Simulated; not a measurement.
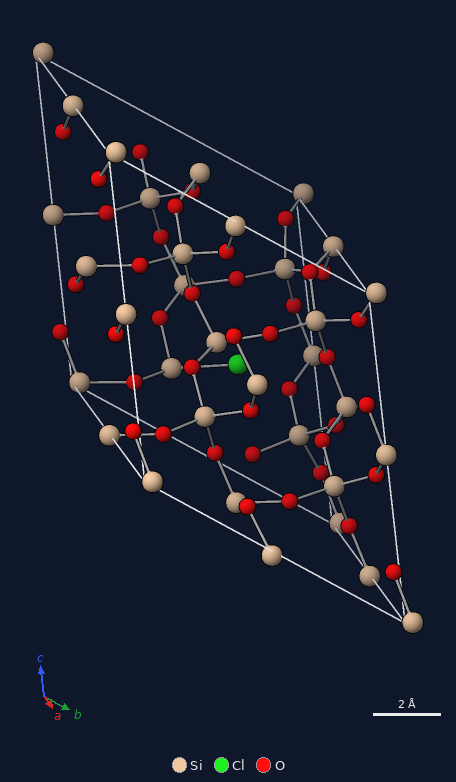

Figure 1. The structure as given in the input (ball-and-stick view of the cell of the calculation, seen slightly off an axis). An atom can appear more than once, as a periodic image.

## Single-point calculation of Si₁₆ClO₃₁ (part 1 of 2)

Si₁₆ClO₃₁ (defect cell, 48 atoms in the cell), computed with DFT PBE, scalar-relativistic, plane waves, PAW, spin-polarised.

The structure derives from an entry of the Crystallography Open Database.

Log
```
Engine: dft, aarch64-unknown-linux-gnu
Pseudopotentials: kind: paw
Pseudopotential: Si, paw, valence charge 4, recommended cutoff 420 eV (normal), Si.paw
Pseudopotential: Cl, paw, valence charge 7, recommended cutoff 420 eV (normal), Cl.paw
Pseudopotential: O, paw, valence charge 6, recommended cutoff 420 eV (normal), O.paw
Functional definition: PBE
  parameter kappa = 0.804
  parameter beta = 0.06672455060314922
  exchange = pbe_x(kappa = kappa, mu = beta*pi^2/3)
  correlation = pbe_c(beta = beta)
Crystal: 48 atoms, lattice volume = 675.251 Å³
Basis set: ecut = 420 eV, 13185 PW (Γ), exchange–correlation on 128×128×144 points (8 copies of the dense FFT grid, shifted against one another)
Bands: 178, of which v1, the nominal top of the filled ones, is band 129 counted from 1 (128 counted from 0)
Symmetry: 1 space group operations
Space group: P1 (ITA 1), of the structure as read, at distance tolerance 8.8e-5 Å
Magnetic group: BNS 1.1 (UNI 1), of the structure as read, at distance tolerance 8.8e-5 Å
k-points: 8
Non-local potential: Si, projectors of the file, l = 0: 2, l = 1: 2, l = 2: 2
Non-local potential: Cl, projectors of the file, l = 0: 2, l = 1: 2, l = 2: 2
Non-local potential: O, projectors of the file, l = 0: 2, l = 1: 2, l = 2: 1
PAW form: soft (Blöchl's): semilocal exchange-correlation on the pseudo side does not see the compensation charge
PAW one-centre angular grid: Si, 110 points (default); XC on 64 Gauss nodes
PAW one-centre angular grid: Cl, 110 points (default); XC on 64 Gauss nodes
PAW one-centre angular grid: O, 110 points (default); XC on 64 Gauss nodes
Initial density: superposition of atomic densities (chi_scale 0.1, normalization cell, long waves kept (reshape's long-wave potential 0.22 eV rms))
Starting moments: Σ|m| = 1.47 μB on 9 of 48 sites
Initial wavefunctions: pseudopotential atomic-orbital guess
Functional: x = pbe(κ = 0.804, μ = 0.2195149727645171), c = pbe(β = 0.06672455060314922)
SCF iter   1: F=—  HF=-28918.022769 eV  |F-HF|=—  |Δ(HF+E_count)|=         —  Δρ=6.09e-2 (↑5.81e-2 ↓6.09e-2)  dr2=8.74e1  dr2_m=2.31e-1  M=0.851 μB ∫|m|=0.940 μB  β_m=0.30  ethr=3.10e-3  ⟨swp⟩=6.2  Hψ=12839  notcnv=0  defer=231
preconditioner: auto → Kerker (q_TF=auto, 2.323 Å⁻¹)  [metal: Δε(μ)=0.040 eV  Ē_g=13.926 eV  σ=0.050 eV  W_gap=0.40  n_scr=144 (ndim 8)  ℏωp=20.0 eV  f_vac=0.086  D(μ)=6.43/eV (n_scr^D=22)]
spin=Collinear: Kerker preconditioning applied to the charge; magnetization (m = ρ↑ − ρ↓) channel mixes plain (no charge-response kernel on spin).
SCF iter   2: F=—  HF=-28899.608244 eV  |F-HF|=—  |Δ(HF+E_count)|=    1.84e1  Δρ=3.27e-2 (↑3.12e-2 ↓3.27e-2)  dr2=2.67e1  dr2_m=1.53e-1  M=1.000 μB ∫|m|=1.068 μB  β_m=0.30  ethr=3.10e-3  ⟨swp⟩=2.9  Hψ=5390  notcnv=0  defer=686
preconditioner: auto → Resta (q_TF=auto, 2.323 Å⁻¹)  ε∞=2.8  [insulator: Δε(μ)=0.329 eV  Ē_g=16.931 eV  σ=0.050 eV  W_gap=1.00  n_scr=144 (ndim 8)  ℏωp=22.9 eV  f_vac=0.084  D(μ)=0.00/eV (n_scr^D=0)  ε∞_Penn≈2.8]
spin=Collinear: Resta preconditioning applied to the charge; magnetization (m = ρ↑ − ρ↓) channel mixes plain (no charge-response kernel on spin).
SCF iter   3: F=—  HF=-28893.346454 eV  |F-HF|=—  |Δ(HF+E_count)|=    6.26e0  Δρ=1.59e-2 (↑1.59e-2 ↓1.55e-2)  dr2=3.18e0  dr2_m=8.27e-2  M=1.000 μB ∫|m|=1.062 μB  β_m=0.30  ethr=3.10e-3  ⟨swp⟩=3.0  Hψ=5487  notcnv=0  defer=686
SCF iter   4: F=—  HF=-28893.262824 eV  |F-HF|=—  |Δ(HF+E_count)|=   8.36e-2  Δρ=3.49e-3 (↑3.08e-3 ↓3.49e-3)  dr2=1.31e-1  dr2_m=4.42e-2  M=1.000 μB ∫|m|=1.058 μB  β_m=0.30  ethr=1.24e-3  ⟨swp⟩=3.5  Hψ=4631  notcnv=0  defer=688
SCF iter   5: F=—  HF=-28893.341953 eV  |F-HF|=—  |Δ(HF+E_count)|=   7.91e-2  Δρ=2.56e-3 (↑2.50e-3 ↓2.56e-3)  dr2=5.04e-2  dr2_m=2.44e-2  M=1.000 μB ∫|m|=1.053 μB  β_m=0.30  ethr=5.11e-5  ⟨swp⟩=3.0  Hψ=4471  notcnv=0  defer=702
SCF iter   6: F=—  HF=-28893.419873 eV  |F-HF|=—  |Δ(HF+E_count)|=   7.79e-2  Δρ=1.63e-3 (↑1.63e-3 ↓1.49e-3)  dr2=4.88e-3  dr2_m=1.38e-2  M=1.000 μB ∫|m|=1.051 μB  β_m=0.30  ethr=1.96e-5  ⟨swp⟩=2.2  Hψ=3799  notcnv=0  defer=702
SCF iter   7: F=—  HF=-28893.436352 eV  |F-HF|=—  |Δ(HF+E_count)|=   1.65e-2  Δρ=1.15e-3 (↑1.12e-3 ↓1.15e-3)  dr2=9.67e-4  dr2_m=7.70e-3  M=1.000 μB ∫|m|=1.049 μB  β_m=0.30  ethr=1.90e-6  ⟨swp⟩=2.1  Hψ=4097  notcnv=0  defer=700
Mixer restart at iter 7: flushing history
spin-set hold released at iteration 7 (site moments contracting): the magnetisation degrees of freedom join the quasi-Newton model from the next iteration; the mixer history was flushed
SCF iter   8: F=—  HF=-28893.443553 eV  |F-HF|=—  |Δ(HF+E_count)|=   7.20e-3  Δρ=8.53e-4 (↑8.42e-4 ↓8.53e-4)  dr2=5.17e-4  dr2_m=4.32e-3  M=1.000 μB ∫|m|=1.048 μB  β_m=0.65  ethr=3.76e-7  ⟨swp⟩=2.6  Hψ=3921  notcnv=0  defer=700
SCF iter   9: F=—  HF=-28893.453335 eV  |F-HF|=—  |Δ(HF+E_count)|=   9.78e-3  Δρ=8.25e-5 (↑5.24e-5 ↓8.25e-5)  dr2=6.53e-5  dr2_m=1.55e-5  M=1.000 μB ∫|m|=1.045 μB  β_m=0.70  ethr=2.01e-7  ⟨swp⟩=3.5  Hψ=5775  notcnv=0  defer=700
SCF iter  10: F=—  HF=-28893.453964 eV  |F-HF|=—  |Δ(HF+E_count)|=   6.29e-4  Δρ=3.76e-5 (↑3.76e-5 ↓2.65e-5)  dr2=1.58e-5  dr2_m=1.99e-6  M=1.000 μB ∫|m|=1.045 μB  β_m=0.71  ethr=2.54e-8  ⟨swp⟩=2.5  Hψ=4413  notcnv=0  defer=700
SCF iter  11: F=—  HF=-28893.453970 eV  |F-HF|=—  |Δ(HF+E_count)|=   5.18e-6  Δρ=8.83e-6 (↑6.60e-6 ↓8.83e-6)  dr2=1.35e-6  dr2_m=1.21e-7  M=1.000 μB ∫|m|=1.045 μB  β_m=0.79  ethr=6.14e-9  ⟨swp⟩=2.1  Hψ=3990  notcnv=0  defer=700
SCF iter  12: F=—  HF=-28893.453971 eV  |F-HF|=—  |Δ(HF+E_count)|=   1.16e-6  Δρ=4.10e-6 (↑4.10e-6 ↓3.92e-6)  dr2=3.38e-7  dr2_m=6.68e-9  M=1.000 μB ∫|m|=1.045 μB  β_m=0.74  ethr=5.24e-10  ⟨swp⟩=2.0  Hψ=4149  notcnv=0  defer=700
SCF iter  13: F=—  HF=-28893.453971 eV  |F-HF|=—  |Δ(HF+E_count)|=   5.71e-8  Δρ=1.57e-6 (↑1.38e-6 ↓1.57e-6)  dr2=4.48e-8  dr2_m=1.96e-9  M=1.000 μB ∫|m|=1.045 μB  β_m=0.76  ethr=3.89e-11  ⟨swp⟩=16.1  Hψ=18344  notcnv=0
SCF iter  14: F=-28893.453971 eV  HF=-28893.453971 eV  |F-HF|=3.17e-9  |Δ(HF+E_count)|=   2.67e-8  Δρ=3.81e-7 (↑3.81e-7 ↓3.55e-7)  dr2=3.13e-9  dr2_m=2.11e-10  M=1.000 μB ∫|m|=1.045 μB  ethr=1.74e-11  ⟨swp⟩=3.3  Hψ=7014  notcnv=0
SCF 1 converged in 14 iterations: F = -28893.453971 eV  dr2 = 3.13e-9
  greatest PAW one-centre occupation: 0.918 electrons in one spin orbital (limit 2), on the Cl atom at site 16 (counted from 0), in its partial waves of l = 0
```

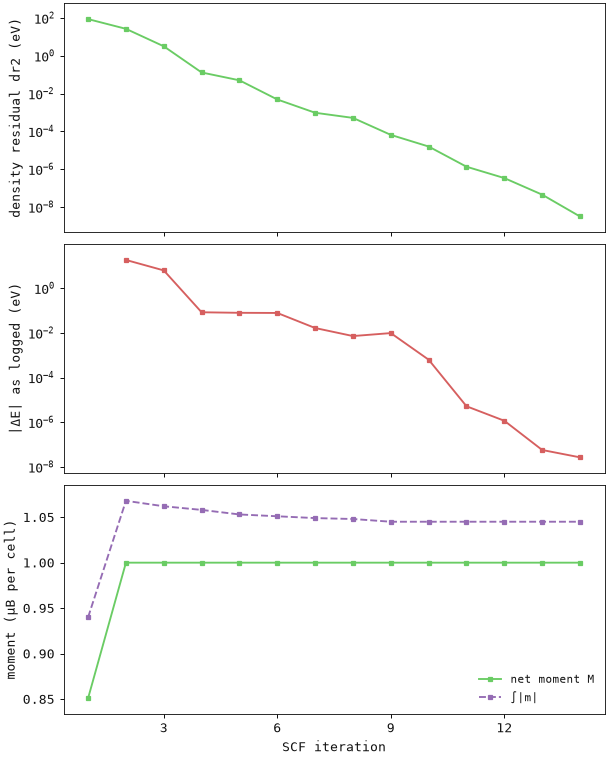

Figure 2. Convergence of the self-consistent field: density residual dr2, size of the energy change and magnetic moment against the SCF iteration. The residual falls at every step. The net moment goes from 0.9 to 1.0 μB per cell.

```
SCF converged after 14 iterations
Magnetization: 1.0000 μB (129.0000 up, 128.0000 down)
Absolute magnetization: 1.0464 μB (∫|ρ↑−ρ↓|, with the PAW one-centre terms)
Spin contamination: 0.0020 ħ² per cell (⟨S²⟩ above its minimum at these occupations)
Per-site moments (μB) at R_I (Å): [(0.00024115651002320747, 0.6685071891509352), (5.575079277772229e-5, 0.668061427108309), (2.5820366585833294e-5, 0.6662140421174756), (7.35603571568527e-5, 0.6704318189561784), (-1.2884011067998044e-5, 0.6666849417859605), (0.00010158479414195457, 0.6657510957640056), (6.677370755826134e-5, 0.6708625503122899), (0.11089282799624421, 0.6824016542673447), (-0.00034102462993655143, 0.6673682127171342), (2.2910274287642325e-5, 0.6708027679687449), (0.0034997339324143928, 0.670191734019479), (0.0003334995648381437, 0.6720744622132714), (9.996984266487208e-6, 0.6689084504347864), (-7.713455951207244e-6, 0.6658880513826125), (1.019129456408324e-5, 0.6690938915480639), (0.0009601603886705438, 0.6715241492165834), (0.08551312670056171, 0.8529308384129402), (2.036802695829495e-5, 0.6711179884467221), (0.0010048033300922388, 0.6657510957640056), (0.0015629079355501928, 0.6705998694654275), (0.00016373813612460288, 0.6705862330314092), (0.0002036745208184952, 0.6658880513826125), (0.00018913475400586386, 0.668061427108309), (0.0024581002448660337, 0.6692970093732339), (0.004832557845567745, 0.6698963623000974), (6.528358210794445e-5, 0.6708027679687449), (0.0009542293262531391, 0.6696858766895998), (0.001460399199361818, 0.6735294099113275), (0.0006425476664732929, 0.6666849417859605), (0.0009704303843250035, 0.6700828679352334), (5.991922232814692e-5, 0.6728829701800063), (0.036764326297412483, 0.6717513675204997), (-0.00016583304806160344, 0.6673682127171342), (0.00016482614909560877, 0.671427338059129), (0.0024349202737313173, 0.6708625503122899), (0.06762009254470441, 0.6720744622132714), (8.244112685022772e-5, 0.6685071891509352), (0.002032189764397045, 0.6685662233660662), (0.00017871481892793386, 0.6690938915480639), (0.0003930329372418473, 0.6704318189561784), (0.0002814839943061292, 0.6722717348660705), (0.00038699359640161996, 0.6678440155342917), (0.03332448715444147, 0.670191734019479), (0.0016049552802488802, 0.6722832901658176), (8.360889391316882e-5, 0.6709230410966424), (0.00013431368896902539, 0.6699906590838955), (0.0001318956352709001, 0.6707727964650144), (-8.841112780784782e-5, 0.668541765196334)]
Free energy (F): -28893.453971 eV
Harris-Foulkes:  -28893.453971 eV  (|F-HF|=3.17e-9)
Internal energy: -28893.453971 eV  (E = F + TS)
E sigma→0 (E₀):  -28893.453971 eV
Fermi energy:    5.965381 eV
--- Per-component energies (eV) ---
  E_band       = -1291.155107
  E_kinetic    = 6411.893717
  E_local      = -17023.693506  (includes V_loc(G=0)·N_el)
  E_nonlocal   = 1902.375886
  E_hartree    = 6209.476833
  E_xc         = -3301.017172
  E_vxc        = -3820.512099  (∫ρ·V_xc dr)
  E_paw        = -13795.393615  (= ΣΔE_a)
  E_vpaw       = -1180.251649  (= ΣTr[D̂ρ^β])
  E_aug_tail   = 0.079978  (compensation charges beyond the density's cutoff)
  E_ewald      = -9297.176092
  E_smearing   = -0.000000  (= −TS)
  E_closure    = -0.000000  (closes the sum)
  Σ components = -28893.453971   (vs F -28893.453971, Δ=0.00e0)
--- Forces (eV/Å), atoms counted from 1 ---
  atom   1  Si     0.00462394     0.00252258     0.00910492
  atom   2  Si     0.00062220     0.01065979    -0.00653827
  atom   3  Si     0.00488336    -0.00604311     0.00754091
  atom   4  Si    -0.00465877     0.00480097    -0.00023703
  atom   5  Si    -0.00549515     0.00731507     0.00509690
  atom   6  Si     0.01131909     0.00427618    -0.00178775
  atom   7  Si     0.00029519     0.00076445     0.00110510
  atom   8  Si    -0.00160703    -0.00289876     0.00382654
  atom   9  Si    -0.00239212    -0.01579235    -0.00033234
  atom  10  Si     0.00032698     0.00338108    -0.00172712
  atom  11  Si     0.00331723    -0.01031598     0.00267928
  atom  12  Si    -0.00009038     0.01050560    -0.00076260
  atom  13  Si    -0.00636391     0.00250662     0.00329395
  atom  14  Si     0.00156599     0.00536777    -0.00812196
  atom  15  Si    -0.00233808     0.00454319    -0.00164327
  atom  16  Si    -0.00299329     0.00173164     0.00131631
  atom  17  Cl     0.00148209     0.00881823     0.00914482
  atom  18  O     -0.00455290    -0.00204048     0.00138704
  atom  19  O     -0.00283636     0.00862500    -0.00921030
  atom  20  O     -0.00153075     0.00660427     0.00179652
  atom  21  O      0.00843269    -0.00062195     0.00310299
  atom  22  O     -0.00175342    -0.00362587    -0.00486088
  atom  23  O      0.00064820    -0.00313708     0.00387412
  atom  24  O     -0.01463033    -0.00307171    -0.01830608
  atom  25  O     -0.00754305     0.00335800     0.00434962
  atom  26  O     -0.00173374    -0.00081292     0.00345698
  atom  27  O     -0.00358009     0.00759948     0.00843834
  atom  28  O      0.00249060    -0.00689673    -0.00215492
  atom  29  O      0.00128268    -0.00940692    -0.00386765
  atom  30  O     -0.00291347     0.00478103    -0.00171288
  atom  31  O      0.00144383    -0.00550479     0.00150971
  atom  32  O      0.00225367     0.00277570     0.00184003
  atom  33  O      0.02544127     0.00514376    -0.01510725
  atom  34  O      0.00123126     0.00224625     0.00056684
  atom  35  O     -0.00034917     0.00195070    -0.00269274
  atom  36  O     -0.00072407    -0.00951093     0.00248765
  atom  37  O      0.00432212     0.00185458     0.00580513
  atom  38  O     -0.00782790     0.00184269     0.00846017
  atom  39  O     -0.00382579     0.00327824    -0.00078395
  atom  40  O      0.00536962     0.00164400    -0.00472345
  atom  41  O     -0.01199045    -0.01667275     0.01202769
  atom  42  O      0.00688467    -0.00522381    -0.00066823
  atom  43  O     -0.00369790     0.00324826    -0.00343757
  atom  44  O      0.00105723    -0.00313258    -0.00731971
  atom  45  O      0.00036118    -0.01033883    -0.00056182
  atom  46  O      0.00373633    -0.00333950     0.00402160
  atom  47  O      0.00476700    -0.00818665    -0.00128849
  atom  48  O     -0.00273822     0.00442926    -0.00837051
  max |Σ_I F_I| component: 1.64e-5 eV/Å
--- Band table (eV; the first three rows and the last of 16) ---
  k-point 0 ↑: bands = ["-17.6595", "-17.2409", "-17.2126", "-17.2062", "-17.0962", "-16.7905", "-16.7543", "-16.7235", "-16.7134", "-16.6826", "-16.4942", "-16.2311", "-16.2238", "-16.2123", "-15.9772", "-15.7856", "-15.7393", "-15.6573", "-15.6359", "-15.6299", "-15.6139", "-15.6000", "-15.5842", "-15.5726", "-15.5607", "-15.5579", "-15.5454", "-15.5206", "-15.5003", "-15.4205", "-15.3750", "-12.1120", "-7.2962", "-6.5098", "-6.4565", "-6.4014", "-6.2032", "-5.6146", "-5.5472", "-5.5112",
      "-5.4490", "-5.3557", "-5.0813", "-4.4440", "-4.3392", "-4.2892", "-4.2111", "-3.8418", "-3.7918", "-3.6265", "-3.5922", "-3.5616", "-3.4900", "-3.4395", "-3.3965", "-3.3902", "-3.3346", "-3.3136", "-3.2401", "-3.1988", "-3.1277", "-3.0114", "-2.9334", "-2.4493", "-1.6292", "-1.4580", "-1.3585", "-1.3443", "-1.3016", "-1.2917", "-1.1928", "-1.1756", "-1.1636", "-0.9963", "-0.9688", "-0.9082", "-0.8689", "-0.8255", "-0.8103", "-0.7783",
      "-0.7128", "-0.6475", "-0.6305", "-0.5442", "-0.4734", "-0.4650", "-0.4202", "-0.3794", "-0.3647", "-0.2932", "-0.2360", "-0.1430", "-0.1075", "-0.0849", "-0.0030", "0.0277", "0.0551", "0.0889", "0.1672", "0.1952", "0.2098", "0.2643", "0.2849", "0.4399", "0.4800", "0.6104", "0.6515", "0.6724", "0.7058", "0.7220", "0.7953", "0.8501", "0.8934", "1.0104", "1.0325", "1.0795", "1.1035", "1.1432", "1.1758", "1.1851",
      "1.1943", "1.2435", "1.2760", "1.2910", "1.3256", "1.3857", "1.4461", "1.4737", "5.2353", "7.5390", "8.7433", "9.5387", "9.6451", "9.6984", "9.7687", "9.8479", "9.9187", "10.2153", "10.3204", "10.4572", "10.5609", "10.6453", "10.7288", "10.7995", "10.8342", "10.8680", "10.9321", "11.0509", "11.1413", "11.2699", "11.3087", "11.3461", "11.3691", "11.4659", "11.4666", "11.5642", "11.6533", "11.7713", "11.7971", "11.8996",
      "12.0579", "12.1873", "12.3274", "12.4383", "12.4936", "12.5009", "12.5803", "12.6296", "12.6929", "12.7877", "12.8522", "12.9118", "12.9298", "13.0183", "13.0248", "13.1133", "13.1334", "13.2061"]
```

The run behind this (48 atoms in its input) took 2.9 min of wall time on 4 threads of Arm Neoverse V2, with a peak memory of 3.3 GiB. Launch command: `dft run input.yaml --threads 4 --pin off --max-ram 10240MiB --backend cpu --events-out ev --progress --plain --runs-dir out`. The host was shared with other jobs. The program was a development build.
